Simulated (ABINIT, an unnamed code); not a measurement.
# A GW chain in ABINIT: H6PbCBr3N (Pm), part 3 of 3

Aim: the G0W0 gap of H6PbCBr3N (Pm) on PBEsol, step by step.

ABINIT 10.8.3; PBEsol and many-body steps on it, plane waves. Known limits of the many-body steps: not at the basis limit; no spin-orbit coupling; coarse k mesh.

So far. Step 4 (Empty states on the mesh, 2×2×2 mesh, 337 bands): On this mesh the gap is 2.005 eV. Step 5 (Screening, 2×2×2 mesh, 307 bands, screening to 149.7 eV): Local fields lower ε∞ by 13 %. On a Γ-centred mesh this coarse the value itself is usually too large, while a short band sum pulls it down.

**6. Self-energy, 2×2×2 mesh, 307 bands, screening to 149.7 eV**

The self-energy is evaluated for the states that the input lists, and the levels follow from it, in one-shot runs by the linearised quasiparticle equation.

This step: G0W0 on PBEsol, plane waves, norm-conserving pseudopotentials.

Contents of run.abi:

```
acell 3*1.0 Angstrom
rprim 
  6.038531000000 -0.000000000000 -0.000000000000
  -0.000000000000 6.059680000000 0.000000000000
  -0.007679000000 0.000000000000 6.128174000000
ntypat 5
znucl 1 82 6 35 7
natom 12
typat 1 1 1 1 1 1 2 3 4 4 4 5
xred 
  0.218258000000 0.862101000000 0.968190000000
  0.177786000000 0.000000000000 0.198636000000
  0.825095000000 0.851944000000 0.061619000000
  0.869341000000 0.000000000000 0.811715000000
  0.825095000000 0.148056000000 0.061619000000
  0.218258000000 0.137899000000 0.968190000000
  0.475266000000 0.500000000000 0.477994000000
  0.897311000000 0.000000000000 0.988520000000
  0.430028000000 0.500000000000 0.972748000000
  0.434852000000 0.000000000000 0.512708000000
  0.966538000000 0.500000000000 0.440736000000
  0.140606000000 0.000000000000 0.032465000000
pp_dirpath "pseudos"
pseudos "H.upf, Pb.upf, C.upf, Br.upf, N.upf"
ecut 37
ngkpt 2 2 2
nshiftk 1
shiftk 0 0 0
kptopt 1
chksymbreak 0
istwfk *1
occopt 1
irdwfk 1
optdriver 4
nband 307
gwcalctyp 0
ecutsigx 37
symsigma 1
nkptgw 2
kptgw 
  0.5000000000 0.5000000000 0.5000000000
  0.0000000000 0.0000000000 0.0000000000
bdgw 
  43 46
  43 46
ecuteps 5.5
irdscr 1
ppmodel 1
indata_prefix "in"
outdata_prefix "out"
tmpdata_prefix "tmp"
```

Launch:

```console
OMP_NUM_THREADS=1 mpirun -n 4 abinit run.abi > log
```

Numbers of over 12 decimals in the logs are rounded to 6 here.

The log of the run:

```text
.Version 10.8.3 of ABINIT. v10.8.2 released Aug 2026.

 Symmetries : space group Pm (#  6); Bravais mP (primitive monocl.)
[... echo of the input left out ...]
== DATASET  1 ==================================================================
-   mpi_nproc: 4, omp_nthreads: 1 (-1 if OMP is not activated)

--- !DatasetInfo
iteration_state: {dtset: 1, }
dimensions: {natom: 12, nkpt: 8, mband: 307, nsppol: 1, nspinor: 1, nspden: 1, mpw: 16306, }
cutoff_energies: {ecut:  37.0, pawecutdg:  -1.0, }
electrons: {nelect:   8.80000000E+01, charge:   0.00000000E+00, occopt:   1.00000000E+00, tsmear:   1.00000000E-02, }

 SIGMA: Calculation of the GW corrections

 Based on a program developped by R.W. Godby, V. Olevano, G. Onida, and L. Reining.
 Incorporated in ABINIT by V. Olevano, G.-M. Rignanese, and M. Torrent.
.Using double precision arithmetic ; gwpc =  8

[... cell and pseudopotentials left out ...]
--------------------------------------------------------------------------------

 ==== K-mesh for the wavefunctions ====
 Number of points in the irreducible wedge :     8
[... list of points left out ...]
 Together with  2 symmetry operations and time-reversal symmetry
 yields     8 points in the full Brillouin Zone.

 ==== Q-mesh for screening function ====
 Number of points in the irreducible wedge :     8
[... list of points left out ...]
 Together with  2 symmetry operations and time-reversal symmetry
 yields     8 points in the full Brillouin Zone.

 vcoul_init : cutoff-mode = AUXILIARY_FUNCTION
 q-points for optical limit:   1
     1)      0.000010    0.000020    0.000030
 setmesh: FFT mesh size selected  =    64x   64x   64
          total number of points  =       262144

 Number of electrons calculated from density =   88.0000; Expected =   88.0000
 average of density, n =  0.058153
 r_s =    1.6012
 omega_plasma =   23.2618 [eV]

 === KS Band Gaps ===
  >>>> For spin  1
   Minimum direct gap =   2.0047 [eV], located at k-point      :   0.5000  0.5000  0.5000
   Fundamental gap    =   2.0047 [eV], Top of valence bands at :   0.5000  0.5000  0.5000
                                       Bottom of conduction at :   0.5000  0.5000  0.5000
 SIGMA fundamental parameters:
 PLASMON POLE MODEL  1
 number of plane-waves for SigmaX                16279
 number of plane-waves for SigmaC and W            933
 number of plane-waves for wavefunctions         16279
 number of bands                                   307
 number of independent spin polarizations            1
 number of spinorial components                      1
 number of k-points in IBZ                           8
 number of q-points in IBZ                           8
 number of symmetry operations                       2
 number of k-points in BZ                            8
 number of q-points in BZ                            8
 number of frequencies for dSigma/dE                 9
 frequency step for dSigma/dE [eV]                0.25
 number of omega for Sigma on real axis              0
 max omega for Sigma on real axis  [eV]           0.00
 zcut for avoiding poles [eV]                     0.10

 EPSILON^-1 parameters (SCR file):
 dimension of the eps^-1 matrix on file            933
 dimension of the eps^-1 matrix used               933
 number of plane-waves for wavefunctions         16279
 number of bands                                   307
 number of q-points in IBZ                           8
 number of frequencies                               2
 number of real frequencies                          1
 number of imag frequencies                          1

 matrix elements of self-energy operator (all in [eV])

 Perturbative Calculation

--- !SelfEnergy_ee
iteration_state: {dtset: 1, }
kpoint     : [   0.500,    0.500,    0.500, ]
spin       : 1
KS_gap     :    2.005
QP_gap     :    3.854
Delta_QP_KS:    1.849
data: !SigmaeeData |
     Band     E0 <VxcDFT>   SigX SigC(E0)      Z dSigC/dE  Sig(E)    E-E0       E
       43  -0.462 -14.394 -19.340   2.797   0.784  -0.275 -16.079  -1.685  -2.147
       44   0.350 -15.279 -18.521   1.797   0.797  -0.255 -16.430  -1.151  -0.802
       45   2.354 -10.622  -6.649  -3.118   0.816  -0.225  -9.925   0.698   3.052
       46   2.367 -10.597  -6.591  -3.125   0.817  -0.224  -9.877   0.720   3.087

--- !SelfEnergy_ee
iteration_state: {dtset: 1, }
kpoint     : [   0.000,    0.000,    0.000, ]
spin       : 1
KS_gap     :    5.072
QP_gap     :    7.233
Delta_QP_KS:    2.161
data: !SigmaeeData |
     Band     E0 <VxcDFT>   SigX SigC(E0)      Z dSigC/dE  Sig(E)    E-E0       E
       43  -0.683 -14.002 -18.932   2.809   0.783  -0.277 -15.663  -1.661  -2.344
       44  -0.665 -14.012 -18.929   2.806   0.782  -0.279 -15.663  -1.651  -2.316
       45   4.408  -7.707  -3.909  -3.190   0.839  -0.192  -7.197   0.510   4.917
       46   5.519 -11.746  -7.688  -3.361   0.800  -0.250 -11.189   0.558   6.077

== END DATASET(S) ==============================================================
================================================================================

 -outvars: echo values of variables after computation  --------
           etotal      0.0000000000E+00
            nband         307
             nkpt           8
          spgroup           6
 [... the other variables as echoed above ...]

 Calculation completed.
```

Numbers from this step:

| Property | Result |
| --- | --- |
| G0W0 gap on the points computed | 3.854 eV |
| starting gap on the mesh | 2.005 eV |
| k of the valence top | 0.5, 0.5, 0.5 |
| k of the conduction bottom | 0.5, 0.5, 0.5 |
| Z at the valence top | 0.797 |
| Z at the conduction bottom | 0.816 |
| least direct G0W0 gap on the computed points | 3.854 eV |

The gap on the mesh goes from 2.00 eV to 3.85 eV, a correction of +1.85 eV.

Limits: finite bands, cutoff and mesh; no spin-orbit coupling; coarse k mesh. v1 is the top filled band, c1 the lowest empty one. Levels before and after the correction, in eV, zero at the valence-band top of each column:

```
           conduction bottom  valence top
Kohn-Sham               2.00         0.00
     G0W0               3.85         0.00
```

```
                      level  energy (eV)
Kohn-Sham  (0.5 0.5 0.5) v2       -0.811
Kohn-Sham  (0.5 0.5 0.5) v1        0.000
Kohn-Sham  (0.5 0.5 0.5) c1        2.005
Kohn-Sham  (0.5 0.5 0.5) c2        2.017
     G0W0  (0.5 0.5 0.5) v2       -1.345
     G0W0  (0.5 0.5 0.5) v1        0.000
     G0W0  (0.5 0.5 0.5) c1        3.854
     G0W0  (0.5 0.5 0.5) c2        3.889
```

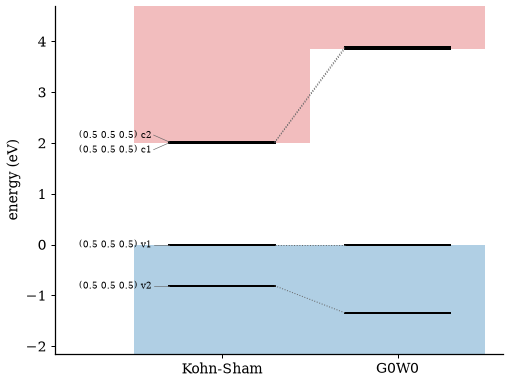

Levels before and after the correction. Shaded: valence and conduction bands.

**8. Summary of results**

| Property | Result |
| --- | --- |
| PBEsol gap | 2.00 eV, direct |
| G0W0 gap on the mesh | 3.85 eV |
| GW settings | 2×2×2 mesh, 307 bands, screening to 149.7 eV, Godby-Needs plasmon pole |
| known limits | not at the basis limit; no spin-orbit coupling; coarse k mesh |

What this shows: G0W0 moves the gap on the mesh from 2.00 eV to 3.85 eV (+1.85 eV), with Z of 0.80 and 0.82 at the edges. Local fields lower the RPA ε∞ on this mesh from 7.36 to 6.44; a Γ-centred mesh this coarse tends to raise both, most where the direct gap is narrow, while a short band sum lowers them. Only 2 of the mesh's irreducible points were corrected, so a valley elsewhere could overtake. Bands and cutoff are finite, so the gap is not at the basis limit. The miss can reach some tenths of an eV and take either sign; the mesh is an error of its own. In the G0W0 run levels were corrected at 2 k points alone, so a gap called «on the mesh» is the least over those, and an edge elsewhere would be missed. The 2×2×2 mesh is coarse for this cell, which bears on the long-range parts of exchange and screening. Where an edge is built on 6p states of lead, bismuth or thallium, scalar-relativistic gaps usually stand too wide, by a few tenths to over one eV. The many-body steps are scalar-relativistic: spin-orbit coupling is not in them.

[Paths, hosts, dates, memory and timing lines, banners, echoed tables and standing remarks are left out of the program output.]

[Logs are printed without paths, hosts, clocks, repeated set-up lines and the standing remarks that a program may print on its own settings, such as how far it seeks lower states.]

[Runs of the session that timed out or met a known fault of the program may be left out.]

[Hosts, paths, dates, database ids (printed as entryN), source tags and the programs' standing remarks are cut or masked in the printed files.]

[G0W0 gaps are taken among the corrected bands and points alone; a level outside them can change the order at an edge.]

[Where the unnamed code stands beside ABINIT at settings called matched, ABINIT's density can come from a denser mesh and the files from another edition; pairs whose starting gaps differed by over 0.03 eV were left out, so agreement reads better than it is.]
